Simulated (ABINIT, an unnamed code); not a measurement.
# GaSe (P6_3/mmc): modes at Γ and the response to a field, part 2 of 2

Which modes does GaSe (P6_3/mmc) have at the zone centre?

ABINIT 10.8.3; DFT LDA, scalar-relativistic, plane waves, HGH norm-conserving pseudopotentials.

So far. Step 2 (Relaxation): The volume changes by -2.7 % from the cell with which this run began. Step 3 (Ground state): The cell stands at -0.91 GPa: the relaxation ran with a smoothed and higher cutoff and on another k mesh. The relaxed cell has a = 3.673, c = 15.637 Å (conventional setting).

The database entry behind the starting cell differs from later determinations by our own check (a about 0.4 % short), so it need not match the best structure at ambient conditions.

## (5) Linear response at Γ

The derivative of the wavefunctions by k comes first, since the response to a field is built on it; then the field and the displacements that symmetry doesn't supply are solved at q = 0.

It reads the wavefunctions written in step 3.

Input file dfpt_gamma.abi:

```
ndtset 2

# common to the responses
getwfk_filepath "gso_WFK"
kptopt 2
nqpt 1
qpt 0.0 0.0 0.0
asr 0
chneut 0

# d/dk
rfelfd1 2
rfdir1 1 1 1
iscf1 -3
tolwfr1 1.0d-20

# displacements, field
rfphon2 1
rfatpol2 1 8
rfdir2 1 1 1
rfelfd2 3
getddk2 1
tolvrs2 1.0d-10
prtwf2 0

# basis, mesh and filling
ecut 20.0
ixc 7
ngkpt 6 6 2
nshiftk 1
shiftk 0.0 0.0 0.5
istwfk *1
occopt 1
nband 18
nstep 100
diemac 9.0
prtebands 0
prtgsr 0
useylm 1

# cell and atoms
acell 3*1.0 Angstrom
rprim 
    3.673323943 0.0 0.0
    -1.836661972 3.181191851 0.0
    0.0 0.0 15.6365625
ntypat 2
znucl 31 34
natom 8
typat 1 1 1 1 2 2 2 2
xred 
    1/3 2/3 0.1747530576
    2/3 1/3 0.6747530576
    1/3 2/3 0.3252469424
    2/3 1/3 0.8252469424
    1/3 2/3 0.6017967424
    2/3 1/3 0.1017967423
    1/3 2/3 0.8982032576
    2/3 1/3 0.3982032576
pp_dirpath "./pseudo"
pseudos "Ga.hgh, Se.hgh"
```

Launch:

```bash
$ OMP_NUM_THREADS=1 mpirun -n 4 abinit dfpt_gamma.abi > dfpt_gamma.log
```

Numbers of over 12 decimals in the logs are rounded to 6 here.

dfpt_gamma.abo, the main output file:

```text
[banners, grids, parts of the stress and lines that vanish by symmetry left out]
- input  file    -> dfpt_gamma.abi
- output file    -> dfpt_gamma.abo
- root for input  files -> dfpt_gammai
[...]
DATASET    1 : space group P6_3/m m c (#194); Bravais hP (primitive hexag.)
[...]
nfft =      108000          nkpt =          36
[...]
DATASET    2 : space group P6_3/m m c (#194); Bravais hP (primitive hexag.)
[...]
nfft =      108000          nkpt =          36
[...]
== DATASET  1 ==================================================================
[...]
cutoff_energies: {ecut:  20.0, pawecutdg:  -1.0, }
[...]
Exchange-correlation functional for the present dataset will be:
  LDA: Perdew-Wang 92 LSD fit to Ceperley-Alder data - ixc=7
[...]
- 34.00000   6.00000     10605                znucl, zion, pspdat
[...]
Perturbation : derivative vs k along direction   1
[...]
-ETOT  1  -42.518797381259     -4.252E+01 1.944E-01 0.000E+00
 ETOT  2  -42.583485133907     -6.469E-02 1.258E-03 0.000E+00
 ETOT  3  -42.583802021947     -3.169E-04 2.689E-05 0.000E+00
 ETOT  4  -42.583805407629     -3.386E-06 3.309E-07 0.000E+00
 ETOT  5  -42.583805457168     -4.954E-08 8.907E-09 0.000E+00
[...]
At SCF step   13   max residual=  9.99E-21 < tolwfr=  1.00E-20 =>converged.
[...]
Perturbation : derivative vs k along direction   2
[...]
-ETOT  1  -42.519792514089     -4.252E+01 2.231E-01 0.000E+00
[...]
At SCF step   13   max residual=  9.99E-21 < tolwfr=  1.00E-20 =>converged.
[...]
Perturbation : derivative vs k along direction   3
[...]
-ETOT  1  -1.712627     -1.713E+00 6.800E-03 0.000E+00
[...]
At SCF step   14   max residual=  9.90E-21 < tolwfr=  1.00E-20 =>converged.
[...]
1        1       3.7998738963   -0.0000000000
     1        2      -1.3163149302    0.0000000000
     1        3       0.0000000000    0.0000000000
     2        1      -1.3163149302    0.0000000000
     2        2       2.2799243373   -0.0000000000
     2        3       0.0000000000    0.0000000000
     3        1       0.0000000000    0.0000000000
     3        2       0.0000000000    0.0000000000
     3        3       2.0129497434    0.0000000000
[...]
== DATASET  2 ==================================================================
[...]
cutoff_energies: {ecut:  20.0, pawecutdg:  -1.0, }
[...]
Exchange-correlation functional for the present dataset will be:
  LDA: Perdew-Wang 92 LSD fit to Ceperley-Alder data - ixc=7
[...]
Perturbation : displacement of atom   1   along direction   1
[...]
-ETOT  1   5.005660     -3.144E+01 2.742E-02 3.544E+03
[...]
At SCF step   11       vres2   =  9.12E-12 < tolvrs=  1.00E-10 =>converged.
[...]
Perturbation : displacement of atom   1   along direction   3
[...]
-ETOT  1   7573.1719086015      6.524E+03 7.571E+00 1.685E+08
[...]
At SCF step   17       vres2   =  2.18E-11 < tolvrs=  1.00E-10 =>converged.
[...]
Perturbation : displacement of atom   5   along direction   1
[...]
-ETOT  1   46.239792734454     -2.205E+02 1.305E-01 6.520E+04
[...]
At SCF step   12       vres2   =  4.81E-11 < tolvrs=  1.00E-10 =>converged.
[...]
Perturbation : displacement of atom   5   along direction   3
[...]
-ETOT  1   33756.240764211      2.772E+04 2.700E+01 6.745E+08
[...]
At SCF step   17       vres2   =  5.82E-11 < tolvrs=  1.00E-10 =>converged.
[...]
Perturbation : homogeneous electric field along direction   1
[...]
-ETOT  1  -802.95733277462     -8.030E+02 7.594E+00 6.264E+04
[...]
At SCF step   12       vres2   =  3.92E-12 < tolvrs=  1.00E-10 =>converged.
[...]
Perturbation : homogeneous electric field along direction   3
[...]
-ETOT  1  -9.925789     -9.926E+00 6.509E-01 7.899E+04
[...]
ETOT 10  -23.846971992793     -1.073E-12 3.233E-13 1.107E-10
 ETOT 11  -23.846971992793     -8.527E-14 3.085E-14 7.444E-13
 At SCF step   11       vres2   =  7.44E-13 < tolvrs=  1.00E-10 =>converged.
[...]
Dielectric tensor, in cartesian coordinates,
[...]
1   10   1   10         8.9264561016        -0.0000000000
   1   10   2   10        -0.0000000012        -0.0000000000
   1   10   3   10        -0.0000000000        -0.0000000000
   2   10   1   10        -0.0000000012        -0.0000000000
   2   10   2   10         8.9264561018        -0.0000000000
   2   10   3   10        -0.0000000000        -0.0000000000
   3   10   1   10        -0.0000000000        -0.0000000000
   3   10   2   10        -0.0000000000        -0.0000000000
   3   10   3   10         6.3749780613        -0.0000000000
  Effective charges, in cartesian coordinates,
[...]
1    1   1   10         2.0985445265         0.0000000000
   2    1   1   10         0.0000000000         0.0000000000
   3    1   1   10         0.0000000000         0.0000000000
   1    2   1   10         2.0985445265         0.0000000000
   2    2   1   10        -0.0000000000         0.0000000000
[...]
Effective charges, in cartesian coordinates,
[...]
2   10   1    8         0.0000000000         0.0000000000
   3   10   1    8         0.0000000000         0.0000000000
   1   10   2    8         0.0000000000         0.0000000000
   2   10   2    8        -2.3218090945         0.0000000000
   3   10   2    8         0.0000000000         0.0000000000
   1   10   3    8         0.0000000000         0.0000000000
   2   10   3    8         0.0000000000         0.0000000000
   3   10   3    8        -0.8727901051         0.0000000000
  Phonon wavevector (reduced coordinates) :  0.00000  0.00000  0.00000
 Phonon energies in Hartree :
[...]
Phonon frequencies in cm-1    :
-  1.293138E+00  2.910598E+00  2.910599E+00  1.820556E+01  1.820556E+01
-  3.508302E+01  5.860765E+01  5.860765E+01  6.060298E+01  6.060298E+01
-  1.294350E+02  1.339835E+02  2.089360E+02  2.089360E+02  2.091194E+02
-  2.091194E+02  2.137246E+02  2.137246E+02  2.138235E+02  2.138235E+02
-  2.425882E+02  2.494735E+02  3.134060E+02  3.139638E+02
  Phonon at Gamma, with non-analyticity in the
[...]
Phonon energies in Hartree :
[...]
Phonon frequencies in cm-1    :
-  1.293138E+00  2.910598E+00  6.189741E+00  1.820556E+01  1.820556E+01
-  3.508302E+01  5.860765E+01  5.860765E+01  6.060298E+01  6.060298E+01
-  1.294350E+02  1.339835E+02  2.089360E+02  2.089360E+02  2.091194E+02
-  2.091194E+02  2.137246E+02  2.137246E+02  2.138235E+02  2.425882E+02
-  2.480956E+02  2.494735E+02  3.134060E+02  3.139638E+02
  Phonon at Gamma, with non-analyticity in the
[...]
Phonon energies in Hartree :
[...]
Phonon frequencies in cm-1    :
-  1.293138E+00  2.910599E+00  6.189741E+00  1.820556E+01  1.820556E+01
-  3.508302E+01  5.860765E+01  5.860765E+01  6.060298E+01  6.060298E+01
-  1.294350E+02  1.339835E+02  2.089360E+02  2.089360E+02  2.091194E+02
-  2.091194E+02  2.137246E+02  2.137246E+02  2.138235E+02  2.425882E+02
-  2.480956E+02  2.494735E+02  3.134060E+02  3.139638E+02
  Phonon at Gamma, with non-analyticity in the
[...]
Phonon energies in Hartree :
[...]
Phonon frequencies in cm-1    :
-  1.385133E+00  2.910598E+00  2.910599E+00  1.820556E+01  1.820556E+01
-  3.508302E+01  5.860765E+01  5.860765E+01  6.060298E+01  6.060298E+01
-  1.294350E+02  1.339835E+02  2.089360E+02  2.089360E+02  2.091194E+02
-  2.091194E+02  2.137246E+02  2.137246E+02  2.138235E+02  2.138235E+02
-  2.494735E+02  2.497790E+02  3.134060E+02  3.139638E+02
[...]
fcart2     0.0000000000E+00  0.0000000000E+00  0.0000000000E+00
           strten2     0.0000000000E+00  0.0000000000E+00  0.0000000000E+00
================================================================================
```

Read from the output:

```yaml
miss_of_the_charge_sum_rule: 0.8931 e
largest_acoustic_frequency_at_the_zone_centre_before_the_sum_rule: 2.91 cm⁻¹
highest_optical_zone_centre_mode_no_lo_to_term: 314.0 cm⁻¹
lowest_optical_zone_centre_mode: 18.21 cm⁻¹
mean_high_frequency_dielectric_constant: 8.076
largest_born_charge_in_size_third_of_the_trace: 1.839 e
```

Born charge (rows field, columns displacement), before the sum rule (e), principal values of the symmetric part by kind of site:

```tsv
atom	atoms with these values	low	middle	high	mean
Ga1	4	0.89	2.10	2.10	1.69
Se5	4	-2.32	-2.32	-0.87	-1.84
```

In full for Ga1:

```
2.10 0.00 0.00
0.00 2.10 0.00
0.00 0.00 0.89
```

High-frequency dielectric tensor:

```
8.93 0.00 0.00
0.00 8.93 0.00
0.00 0.00 6.38
```

The acoustic modes at Γ come out as far as 2.9 cm⁻¹ from zero, where they should vanish, a small numerical error; the Born charges miss their sum rule by 0.89 e, too much: mesh or cutoff is short for the field response.

## (6) Modes with the sum rule

anaddb reads the merged derivatives, imposes the acoustic sum rule and charge neutrality, and adds the LO-TO term along chosen directions.

Input file anaddb.abi:

```
ddb_filepath "gamma_DDB"
output_file "anaddb.abo"
outdata_prefix "anaddb"
asr 1
chneut 1
enunit 2
eivec 1
nph1l 1
qph1l 0.0 0.0 0.0 1.0
dieflag 1
nph2l 3
qph2l 
    1.0 0.0 0.0 0.0
    0.0 0.0 1.0 0.0
    1.0 1.0 1.0 0.0
```

Input file mrgddb.in:

```
gamma_DDB
merged
2
dfpt_gammao_DS2_DDB
gso_DDB
```

Launch:

```bash
$ mrgddb < mrgddb.in > mrgddb.log
$ OMP_NUM_THREADS=1 anaddb anaddb.abi > anaddb.log
```

anaddb.abo, the main output file:

```text
[banners, grids, parts of the stress and lines that vanish by symmetry left out]
-outvars_anaddb: echo values of input variables ----------------------

 Flags :
[...]
Dielectric Tensor and Effective Charges
[...]
Effective charge tensors after
[...]
Phonon wavevector (reduced coordinates) :  0.00000  0.00000  0.00000
 Phonon energies in Hartree :
[...]
Phonon energies in meV     :
-  0.000000E+00  0.000000E+00  0.000000E+00  2.228365E+00  2.228365E+00
-  4.346818E+00  7.257320E+00  7.257320E+00  7.505087E+00  7.505087E+00
-  1.604661E+01  1.661060E+01  2.590256E+01  2.590256E+01  2.592532E+01
-  2.592532E+01  2.649629E+01  2.649629E+01  2.650857E+01  2.650857E+01
-  3.007673E+01  3.093040E+01  3.885730E+01  3.892645E+01
 Phonon frequencies in cm-1    :
-  0.000000E+00  0.000000E+00  0.000000E+00  1.797297E+01  1.797297E+01
-  3.505946E+01  5.853424E+01  5.853424E+01  6.053261E+01  6.053261E+01
-  1.294247E+02  1.339735E+02  2.089182E+02  2.089182E+02  2.091018E+02
-  2.091018E+02  2.137070E+02  2.137070E+02  2.138060E+02  2.138060E+02
-  2.425852E+02  2.494705E+02  3.134053E+02  3.139630E+02
 Phonon frequencies in Thz     :
-  0.000000E+00  0.000000E+00  0.000000E+00  5.388162E-01  5.388162E-01
-  1.051056E+00  1.754812E+00  1.754812E+00  1.814722E+00  1.814722E+00
-  3.880054E+00  4.016425E+00  6.263211E+00  6.263211E+00  6.268714E+00
-  6.268714E+00  6.406775E+00  6.406775E+00  6.409744E+00  6.409744E+00
-  7.272521E+00  7.478938E+00  9.395653E+00  9.412374E+00
 Phonon energies in Kelvin  :
-  0.000000E+00  0.000000E+00  0.000000E+00  2.585910E+01  2.585910E+01
-  5.044273E+01  8.421770E+01  8.421770E+01  8.709291E+01  8.709291E+01
-  1.862132E+02  1.927580E+02  3.005867E+02  3.005867E+02  3.008508E+02
-  3.008508E+02  3.074767E+02  3.074767E+02  3.076192E+02  3.076192E+02
-  3.490260E+02  3.589324E+02  4.509202E+02  4.517227E+02
[...]
-  1  0.00000000E+00  0.00000000E+00  9.60415798E-04
-     0.00000000E+00  0.00000000E+00  0.00000000E+00
-  2  0.00000000E+00  0.00000000E+00  9.60415798E-04
-     0.00000000E+00  0.00000000E+00  0.00000000E+00
-  3  0.00000000E+00  0.00000000E+00  9.60415798E-04
-     0.00000000E+00  0.00000000E+00  0.00000000E+00
-  4  0.00000000E+00  0.00000000E+00  9.60415798E-04
-     0.00000000E+00  0.00000000E+00  0.00000000E+00
-  5  0.00000000E+00  0.00000000E+00  9.60415800E-04
-     0.00000000E+00  0.00000000E+00  0.00000000E+00
-  6  0.00000000E+00  0.00000000E+00  9.60415800E-04
-     0.00000000E+00  0.00000000E+00  0.00000000E+00
-  7  0.00000000E+00  0.00000000E+00  9.60415800E-04
-     0.00000000E+00  0.00000000E+00  0.00000000E+00
-  8  0.00000000E+00  0.00000000E+00  9.60415800E-04
-     0.00000000E+00  0.00000000E+00  0.00000000E+00
[...]
-  1  0.00000000E+00 -9.60415805E-04  0.00000000E+00
-     0.00000000E+00  0.00000000E+00  0.00000000E+00
-  2  0.00000000E+00 -9.60415805E-04  0.00000000E+00
-     0.00000000E+00  0.00000000E+00  0.00000000E+00
[...]
-     0.00000000E+00  0.00000000E+00  0.00000000E+00
[...]
-     0.00000000E+00  0.00000000E+00  0.00000000E+00
[...]
-     0.00000000E+00  0.00000000E+00  0.00000000E+00
[...]
-     0.00000000E+00  0.00000000E+00  0.00000000E+00
[...]
-  7 -5.85595328E-04  6.76525719E-04  0.00000000E+00
-     0.00000000E+00  0.00000000E+00  0.00000000E+00
-  8  5.85595328E-04 -6.76525719E-04  0.00000000E+00
-     0.00000000E+00  0.00000000E+00  0.00000000E+00
[...]
-  1  7.78561944E-04  6.73917080E-04  0.00000000E+00
-     0.00000000E+00  0.00000000E+00  0.00000000E+00
-  2 -7.78561944E-04 -6.73917080E-04  0.00000000E+00
-     0.00000000E+00  0.00000000E+00  0.00000000E+00
-  3 -7.78561944E-04 -6.73917080E-04  0.00000000E+00
-     0.00000000E+00  0.00000000E+00  0.00000000E+00
-  4  7.78561944E-04  6.73917080E-04  0.00000000E+00
-     0.00000000E+00  0.00000000E+00  0.00000000E+00
[...]
-     1          0.000000     0.000000    -0.000000     0.000000
-     2          0.000000    -0.000000    -0.000000     0.000000
-     3          0.000000     0.000000     0.000000     0.000000
-     4         -0.000000     0.000000     0.000000     0.000000
[...]
-   1     Real    0.0000E+00  0.0000E+00  0.0000E+00  0.0000E+00  0.0000E+00  0.0000E+00  0.0000E+00
[...]
-   2     Real    0.0000E+00  0.0000E+00  0.0000E+00  0.0000E+00  0.0000E+00  0.0000E+00  0.0000E+00
[...]
-   3     Real    0.0000E+00  0.0000E+00  0.0000E+00  0.0000E+00  0.0000E+00  0.0000E+00  0.0000E+00
[...]
-   4     Real    0.0000E+00  0.0000E+00  0.0000E+00  0.0000E+00  0.0000E+00  0.0000E+00  0.0000E+00
[...]
-  19     Real    1.2447E-04  1.6502E-04  0.0000E+00 -1.4332E-04  0.0000E+00  0.0000E+00  2.8949E-04
[...]
-  20     Real    1.6502E-04  1.2447E-04  0.0000E+00  1.4332E-04  0.0000E+00  0.0000E+00  2.8949E-04
[...]
Phonon at Gamma, with non-analyticity in the
[...]
Phonon energies in Hartree :
[...]
Phonon energies in meV     :
[...]
Phonon frequencies in cm-1    :
[...]
Phonon frequencies in Thz     :
[...]
Phonon energies in Kelvin  :
[...]
Phonon at Gamma, with non-analyticity in the
[...]
Phonon energies in Hartree :
[...]
Phonon energies in meV     :
[...]
Phonon frequencies in cm-1    :
[...]
Phonon frequencies in Thz     :
[...]
Phonon energies in Kelvin  :
[...]
Phonon at Gamma, with non-analyticity in the
[...]
Phonon energies in Hartree :
[...]
Phonon energies in meV     :
[...]
Phonon frequencies in cm-1    :
[...]
Phonon frequencies in Thz     :
[...]
Phonon energies in Kelvin  :
[...]
-  1.862132E+02  1.927580E+02  3.005867E+02  3.005867E+02  3.008508E+02
-  3.008508E+02  3.074767E+02  3.074767E+02  3.076192E+02  3.377512E+02
[...]
-  7 -6.38158802E-04  6.38158802E-04  0.00000000E+00
-     0.00000000E+00  0.00000000E+00  0.00000000E+00
-  8 -6.38158802E-04  6.38158802E-04  0.00000000E+00
-     0.00000000E+00  0.00000000E+00  0.00000000E+00
[...]
Direction                     Dielectric constant
[...]
0.00000   0.00000   1.00000      6.75811013
   1.00000   1.00000   1.00000     10.27616383
-
```

Read from the output:

- lowest optical zone-centre mode: 17.97 cm⁻¹
- mean static dielectric constant: 10.28
- highest mode moved by the LO-TO term: 249.8 cm⁻¹

No LO-TO term; unit eigenvectors of the mass-weighted matrix, from anaddb's displacements. The modes at Γ (shares of kinetic energy by element, %):

```tsv
mode	frequency (cm⁻¹)	Ga %	Se %
1	0.0	47	53
2	0.0	47	53
3	0.0	47	53
4	18.0	47	53
5	18.0	47	53
6	35.1	47	53
7	58.5	46	54
8	58.5	46	54
9	60.5	47	53
10	60.5	47	53
11	129.4	15	85
12	134.0	15	85
13	208.9	53	47
14	208.9	53	47
15	209.1	54	46
16	209.1	54	46
17	213.7	53	47
18	213.7	53	47
19	213.8	53	47
20	213.8	53	47
21	242.6	53	47
22	249.5	53	47
23	313.4	85	15
24	314.0	85	15
```

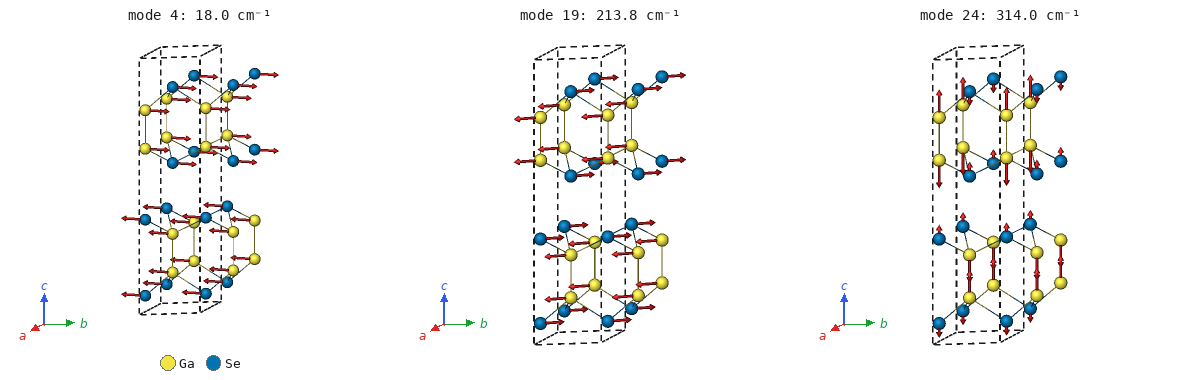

Displacement patterns of modes 4, 19 and 24 at Γ; arrows are exaggerated. 2×2×1 cells are drawn.

Static dielectric tensor (ions relaxed, fixed cell):

```
12.04  0.00  0.00
 0.00 12.04  0.00
 0.00  0.00  6.76
```

Before neutrality was imposed the Born charges missed it by 0.89 e, so ε₀, the LO modes and the intensities above are not converged in mesh or cutoff.

## (7) Outcome

```
space group after relaxation                                                            : P6_3/mmc
volume per atom                                                                         : 22.8 Å³
highest optical zone-centre mode (no LO-TO term)                                        : 314.0 cm⁻¹
lowest optical zone-centre mode                                                         : 18.0 cm⁻¹
highest mode moved by the LO-TO term (probably not converged in the k mesh)             : 249.8 cm⁻¹
mean high-frequency dielectric constant (probably not converged in the k mesh)          : 8.08
largest Born charge in size (third of the trace) (probably not converged in the k mesh) : 1.84 e
mean static dielectric constant (probably not converged in the k mesh)                  : 10.3
imaginary optical modes at the zone centre (no q mesh in this session)                  : none
```

In words: At the LDA level the optical modes of GaSe (P6_3/mmc) at the zone centre (no LO-TO term) run from 18 to 314 cm⁻¹. The base run prints -0.91 GPa, mostly the error of a finite basis; the relaxation, with a smoothed and higher cutoff, had brought the cell to rest. Along the directions run, the highest mode that the macroscopic field moves lies at 250 cm⁻¹. Lattice motion raises the mean dielectric constant from 8.076 to 10.28. The Born charges miss their sum rule by 0.89 e, a sign that the k mesh or the cutoff is short for the field response. ε∞, the Born charges and what follows from them are probably not converged in the k mesh. These are harmonic frequencies at zero temperature: anharmonic shifts and linewidths and thermal expansion are left out. The HGH files keep few electrons and have no core correction, which is cheap but rough for Ga.

[Host names and launcher messages were left out of these logs when they were recorded.]

[Logs are printed without paths, hosts, clocks, repeated set-up lines and the standing remarks that a program may print on its own settings, such as how far it seeks lower states.]

[Hosts, paths, dates, database ids (printed as entryN), source tags and the programs' standing remarks are cut or masked in the printed files.]
